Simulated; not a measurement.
Geometry relaxation, with input and output: Si4C4F (part 1 of 4)

The run: geometry relaxation of Si4C4F (slab, 9 atoms in the cell). Method and program: DFT PBEsol, scalar-relativistic, plane waves, PAW, spin-polarised.

The structure derives from an entry of the Crystallography Open Database. The input holds or restrains some coordinates. Forces given for the steps count only the free coordinates. It belongs to a series of runs on one base structure; here: F put at a top Si site. Figures and captions count atoms from 1; the log counts them from 0 in places.

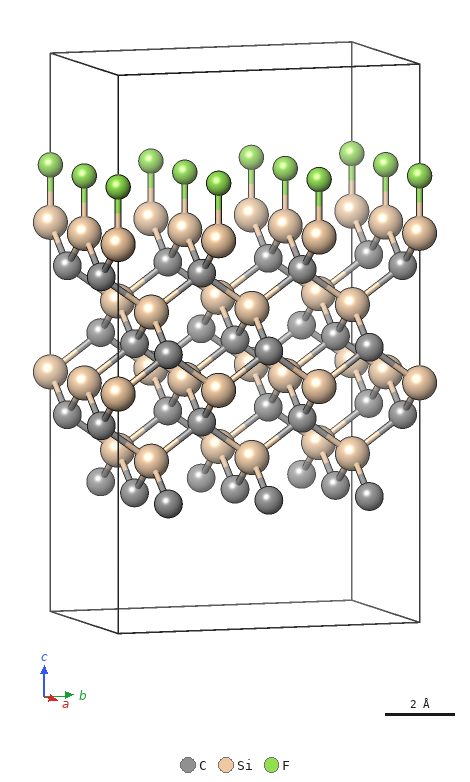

Figure 1. The structure as given in the input (ball-and-stick view of the 2 × 3 repeat of the cell, with the vacuum cut short, seen slightly off an axis). An atom can appear more than once, as a periodic image.

## Input
```yaml
crystal:
  lattice:
    - [3.0806203182, 0.0, 0.0]
    - [0.0, 3.0806203182, 0.0]
    - [0.0, 0.0, 26.6241463104]
  atoms:
    - { symbol: C, position: [0.0, 0.5, 0.3192590629] }
    - { symbol: Si, position: [0.5, 0.5, 0.3601679335] }
    - { symbol: C, position: [0.5, 0.0, 0.4010768042] }
    - { symbol: Si, position: [0.0, 0.0, 0.4419856749] }
    - { symbol: C, position: [0.0, 0.5, 0.4830872637] }
    - { symbol: Si, position: [0.5, 0.5, 0.5238468577] }
    - { symbol: C, position: [0.5, 0.0, 0.564552899] }
    - { symbol: Si, position: [0.0, 0.0, 0.6062020506] }
    - { symbol: F, position: [0.0, 0.0, 0.6693026654], spin: 1.0 }
basis:
  ecutwfc: 420
kpoints:
  mp_grid: { grid: [9, 9, 1] }
hamiltonian:
  xc: pbesol
scf:
  occupations: { method: gaussian, width: 0.05 }
output:
  forces: true
  eigenvalues: true
  populations: true
  write_density: true
  write_potential: true
  elf: true
  volumetric_format: npy
magnetization:
  spin_polarized: true
relax:
  adjacent_minimum: "off"
  f_tol: 0.03
  max_steps: 70
  constraints: [{ sites: [0, 1, 2, 3] }]
efield:
  axis: 3
  dipole_correction: true
  ramp_width: 0.04
```

Launch command:
```bash
dft run input.yaml --threads 2 --pin off --max-ram 5120MiB --backend cpu --events-out ev --progress --plain --runs-dir out
```

## What the program printed
```
Engine: dft, x86_64-unknown-linux-gnu
Pseudopotentials: kind: paw
Pseudopotential: C, paw, valence charge 4, recommended cutoff 420 eV (normal), C.paw
Pseudopotential: Si, paw, valence charge 4, recommended cutoff 420 eV (normal), Si.paw
Pseudopotential: F, paw, valence charge 7, recommended cutoff 420 eV (normal), F.paw
Functional definition: PBEsol
  exchange = pbesol_x
  correlation = pbesol_c
Crystal: 9 atoms, lattice volume = 252.669 Å³
Basis set: ecut = 420 eV, 4985 PW (Γ), exchange–correlation on 48×48×360 points (8 copies of the dense FFT grid, shifted against one another)
Bands: 29, of which v1, the nominal top of the filled ones, is band 20 counted from 1 (19 counted from 0)
Symmetry: 4 space group operations
k-points: 25 of 81
Non-local potential: C, projectors of the file, l = 0: 2, l = 1: 2, l = 2: 1
Non-local potential: Si, projectors of the file, l = 0: 2, l = 1: 2, l = 2: 2
Non-local potential: F, projectors of the file, l = 0: 2, l = 1: 2, l = 2: 1
PAW form: soft (Blöchl's): semilocal exchange-correlation on the pseudo side does not see the compensation charge
PAW frozen core: C, regenerated for the run's functional, and the local potential with it (the file was generated under x = pbe(κ = 0.804, μ = 0.2195149727645171), c = pbe(β = 0.06672455060314922))
PAW frozen core: Si, regenerated for the run's functional, and the local potential with it (the file was generated under x = pbe(κ = 0.804, μ = 0.2195149727645171), c = pbe(β = 0.06672455060314922))
PAW frozen core: F, regenerated for the run's functional, and the local potential with it (the file was generated under x = pbe(κ = 0.804, μ = 0.2195149727645171), c = pbe(β = 0.06672455060314922))
PAW one-centre angular grid: C, 110 points (default); XC on 64 Gauss nodes
PAW one-centre angular grid: Si, 110 points (default); XC on 64 Gauss nodes
PAW one-centre angular grid: F, 110 points (default); XC on 64 Gauss nodes
Initial density: superposition of atomic densities (neutral atoms: chi_scale 0, normalization atom)
Starting moments: Σ|m| = 1 μB on 1 of 9 sites
Initial wavefunctions: pseudopotential atomic-orbital guess
Functional: x = pbesol(κ = 0.804, μ = 0.12345679012345678), c = pbesol(β = 0.046)
```

Cost: the PBEsol relaxation behind this (9 atoms in its input) took 2.8 min on 2 threads of Intel Xeon 6975P-C (Granite Rapids), with a peak memory of 1.1 GiB. The host was shared, and the program was a development build.
